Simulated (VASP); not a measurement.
# Density of states of Sr

Strontium (Sr), cubic, space group Fm3̄m (No. 225); a = 5.923 Å. Calculated in VASP with the PBE functional (12 × 12 × 12 k-points). Projections count the spheres around the atoms, so they don't add up to the total; percentages are shares of the projected part. Zero is the Fermi level.

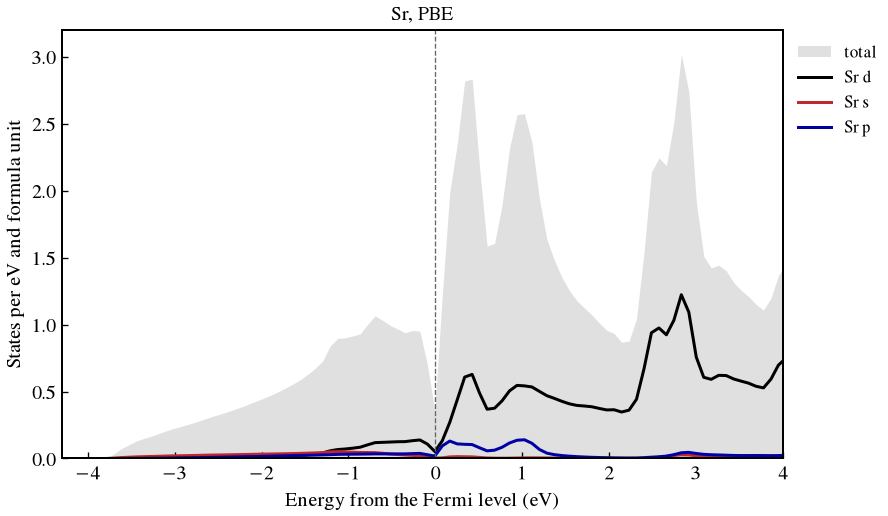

At the Fermi level lie 0.41 states per eV and formula unit. That is read off the smoothed curve; the run's unsmoothed value, 0.030, hangs more on the mesh. So few states mark a semimetal. From the Fermi level filled states run without a break down to −3.7 eV.

The cell's volume is 8 % below the measured one.

The run (VASP, SCF and DOS, PBE+D3(BJ), Sr, 1 atom, k-mesh 12×12×12, cutoff 400 eV) took 31 s on 2 MPI ranks of AMD EPYC 7R43 (Zen 3), shared host.
